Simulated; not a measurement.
# The cluster C₃H₂: one molecule under many settings

How do the results and run time of the cluster C₃H₂ respond when the settings are drawn wide?

Method: the settings change from run to run; program: unnamed code, Gaussian basis.

### Step 1. The molecule

An earlier r2SCAN-D4 in a triple-zeta def2 set relaxation fixed the geometry.

5 atoms, charge 0, spin multiplicity 1.

Atoms are counted from 1 here; the program's logs count them from 0.

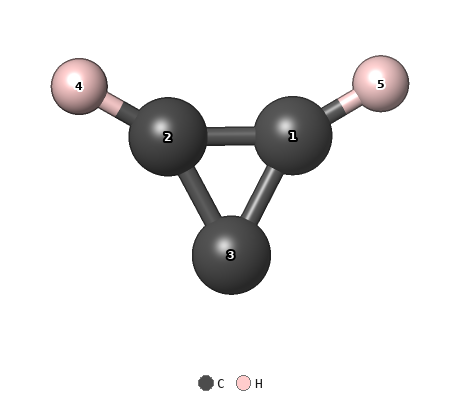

The geometry (carbon dark grey, hydrogen pink); atoms are numbered from 1 in the order of the file.

### Step 2. PBEsol/STO-3G

Set apart from the defaults: charge -1, multiplicity 2.

File in.yaml:

```yaml
crystal:
  periodic: [false, false, false]
  atoms:
    - {symbol: C, position_ang: [0.347427, 0.517265, 0.222565]}
    - {symbol: C, position_ang: [-0.403903, -0.487659, -0.191971]}
    - {symbol: C, position_ang: [0.971835, -0.509432, -0.526434]}
    - {symbol: H, position_ang: [-1.365989, -0.974965, -0.253219]}
    - {symbol: H, position_ang: [0.450620, 1.454801, 0.749069]}
basis:
  gaussian: {orbitals: STO-3G}
total_charge: -1
magnetization: {spin_polarized: true, initial_magnetization: 1}
hamiltonian: {xc: {name: PBEsol}}
scf: {omitted_lower_state_checks: [starts]}
```

Run with:

```sh
$ dft run in.yaml --threads 4 --pin off --events-out ev --progress --plain --max-ram 3916MiB
```

The program printed:

```text
Functional definition: PBEsol
  name "PBEsol"
  cite "Perdew et al., Phys. Rev. Lett. 100, 136406 (2008) doi:10.1103/PhysRevLett.100.136406"
  cite "Perdew, Burke & Ernzerhof, Phys. Rev. Lett. 77, 3865 (1996) doi:10.1103/PhysRevLett.77.3865"
  parent pbesol
  exchange = pbesol_x
  correlation = pbesol_c
these checks for a lower state are left out or cut short: starts
232 factors; integrals over basis functions are off by at most 4.1e-5 eV
mean field evaluation 1: about -3070.9219 eV, gradient 2.4e1 eV
mean field evaluation 2: about -3038.1223 eV, gradient 6.2e1 eV
mean field evaluation 4: about -3075.8398 eV, gradient 4.8e0 eV
mean field evaluation 8: about -3075.9205 eV, gradient 1.1e-1 eV
mean field evaluation 16: about -3075.9207 eV, gradient 3.0e-5 eV
mean field -3075.92071821 eV, -113.0380014604 hartree, gradient 3.0e-5 eV, S^2 0.761573; 0 other end points of the search recorded, 0 dependent functions left out
reference -3075.92073195 eV, -113.0380019652 hartree; 11, 10 occupied and 6, 7 virtual orbitals, 232 factors
Total energy: -3075.92073195 eV, -113.0380019652 hartree
Checks for a lower state left out: starts
```

Run time: 0.1 s. Hardware: 4 threads of AMD EPYC 9B45, shared host.

⟨S²⟩ 0.762.

### Step 3. r2SCAN50/cc-pVTZ-DK

Options: a grid of angular degree 11, D3(BJ) with three-body dispersion.

in.yaml: that of step 2 with these lines changed.

```diff
@@ -9,6 +9,3 @@
 basis:
-  gaussian: {orbitals: STO-3G}
-total_charge: -1
-magnetization: {spin_polarized: true, initial_magnetization: 1}
-hamiltonian: {xc: {name: PBEsol}}
-scf: {omitted_lower_state_checks: [starts]}
+  gaussian: {orbitals: cc-pVTZ-DK, final_grid: {core_spheres: 5, valence_spheres: 4, degree: 11}}
+hamiltonian: {xc: {name: r2SCAN50}, dispersion: d3bjatm}
```

Launched as before.

The program printed, cut to the lines that bear on the results:

```text
Functional definition: r2SCAN50
  name "r2SCAN50"
  cite "Bursch, Neugebauer, Ehlert & Grimme, J. Chem. Phys. 156, 134105 (2022) doi:10.1063/5.0086040"
  cite "Furness, Kaplan, Ning, Perdew & Sun, J. Phys. Chem. Lett. 11, 8208 (2020) doi:10.1021/acs.jpclett.0c02405"
  cite "Furness, Kaplan, Ning, Perdew & Sun, J. Phys. Chem. Lett. 11, 9248 (2020) doi:10.1021/acs.jpclett.0c03077"
  parent r2scan
[...]
699 factors; their error is unknown
[...]
mean field -3138.57923869 eV, -115.3406596164 hartree, gradient 1.3e-5 eV, S^2 0.000000; 0 other end points of the search recorded, 0 dependent functions left out
reference -3138.57924551 eV, -115.3406598672 hartree; 10, 10 occupied and 108, 108 virtual orbitals, 699 factors
Total energy: -3138.59993886 eV, -115.3414203335 hartree
Relativity: scalar
```

It took 0.3 s on 4 threads of AMD EPYC 9B45, shared host.

### Step 4. SVWN5/pcseg-2

Options: atoms shaken by 0.08 Å, relativity set to none.

File in.yaml:

```yaml
crystal:
  periodic: [false, false, false]
  atoms:
    - {symbol: C, position_ang: [0.244339, 0.481819, 0.241203]}
    - {symbol: C, position_ang: [-0.416640, -0.447574, -0.175123]}
    - {symbol: C, position_ang: [0.969099, -0.482276, -0.579495]}
    - {symbol: H, position_ang: [-1.382393, -0.981890, -0.055973]}
    - {symbol: H, position_ang: [0.468225, 1.422881, 0.743003]}
basis:
  gaussian: {orbitals: pcseg-2}
hamiltonian: {xc: {name: SVWN5}, pseudopotentials: {relativity: none}}
scf: {omitted_lower_state_checks: [starts]}
```

The command is unchanged.

The program printed:

```text
Functional definition: SVWN5
  name "SVWN5"
  cite "Dirac, Proc. Camb. Phil. Soc. 26, 376 (1930) doi:10.1017/S0305004100016108"
  cite "Slater, Phys. Rev. 81, 385 (1951) doi:10.1103/PhysRev.81.385"
  cite "Vosko, Wilk & Nusair, Can. J. Phys. 58, 1200 (1980) doi:10.1139/p80-159"
  exchange = slater_x
  correlation = vwn5_c
these checks for a lower state are left out or cut short: starts
584 factors; their error is unknown
mean field evaluation 1: about -3101.9486 eV, gradient 5.9e1 eV
mean field evaluation 2: about -3093.3632 eV, gradient 8.1e1 eV
mean field evaluation 4: about -3109.7942 eV, gradient 1.1e1 eV
mean field evaluation 8: about -3110.0728 eV, gradient 1.1e-1 eV
mean field evaluation 16: about -3110.0290 eV, gradient 1.5e-4 eV
mean field -3110.02898931 eV, -114.2914573038 hartree, gradient 1.8e-5 eV, S^2 0.000000; 0 other end points of the search recorded, 0 dependent functions left out
reference -3110.02902369 eV, -114.2914585672 hartree; 10, 10 occupied and 108, 108 virtual orbitals, 584 factors
Total energy: -3110.02902369 eV, -114.2914585672 hartree
Checks for a lower state left out: starts
```

Wall time 0.15 s (4 threads of AMD EPYC 9B45, shared host).

### Step 5. r2SCAN50/cc-pVDZ

This run has coordinates scaled by 1.25, relativity set to scalar, high accuracy.

File in.yaml:

```yaml
crystal:
  periodic: [false, false, false]
  atoms:
    - {symbol: C, position_ang: [0.434284, 0.646582, 0.278207]}
    - {symbol: C, position_ang: [-0.504878, -0.609574, -0.239964]}
    - {symbol: C, position_ang: [1.214793, -0.636790, -0.658043]}
    - {symbol: H, position_ang: [-1.707486, -1.218707, -0.316523]}
    - {symbol: H, position_ang: [0.563275, 1.818502, 0.936336]}
basis:
  gaussian: {orbitals: cc-pVDZ}
hamiltonian: {xc: {name: r2SCAN50}, pseudopotentials: {relativity: scalar}}
accuracy: high
```

Same command.

The program printed, cut to the lines that bear on the results:

```text
Functional definition: r2SCAN50
  name "r2SCAN50"
  cite "Bursch, Neugebauer, Ehlert & Grimme, J. Chem. Phys. 156, 134105 (2022) doi:10.1063/5.0086040"
  cite "Furness, Kaplan, Ning, Perdew & Sun, J. Phys. Chem. Lett. 11, 8208 (2020) doi:10.1021/acs.jpclett.0c02405"
  cite "Furness, Kaplan, Ning, Perdew & Sun, J. Phys. Chem. Lett. 11, 9248 (2020) doi:10.1021/acs.jpclett.0c03077"
  parent r2scan
[...]
1154 factors; integrals over basis functions are off by at most 2.7e-9 eV
[...]
mean field -3131.52701130 eV, -115.0814950400 hartree, gradient 5.3e-8 eV, S^2 0.000000; 0 other end points of the search recorded, 0 dependent functions left out
reference -3131.52701163 eV, -115.0814950520 hartree; 10, 10 occupied and 42, 42 virtual orbitals, 1154 factors
Total energy: -3131.52701163 eV, -115.0814950520 hartree
Relativity: scalar
```

It took 0.55 s on 4 threads of AMD EPYC 9B45, shared host.

### Step 6. All runs side by side

```
              level  charge  multiplicity  geometry  functions  energy (eV)    time
      PBEsol/STO-3G      -1             2   relaxed         17    -3075.921   0.1 s
r2SCAN50/cc-pVTZ-DK       0             1   relaxed        118    -3138.600   0.3 s
      SVWN5/pcseg-2       0             1    shaken        118    -3110.029  0.15 s
   r2SCAN50/cc-pVDZ       0             1    scaled         52    -3131.527  0.55 s
```

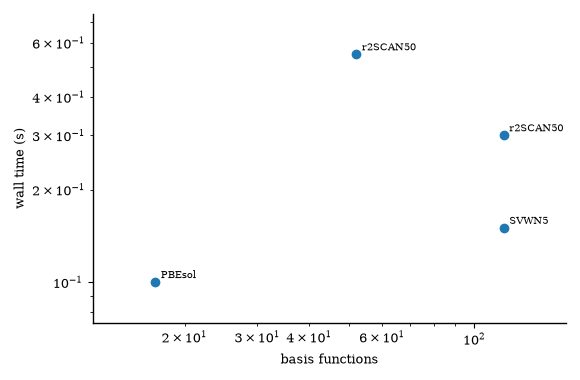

Wall time against the number of basis functions (shared host).

### Step 7. Results

| quantity | value |
| --- | --- |
| runs | 4 |
| quickest | PBEsol/STO-3G, 0.1 s |
| slowest | r2SCAN50/cc-pVDZ, 0.55 s |

In words: The runs differ in state or geometry as well as level, so their energies can't be set against each other. Run time spans a factor of 6, from PBEsol/STO-3G to r2SCAN50/cc-pVDZ. The jobs differ in tasks and options as well as level.
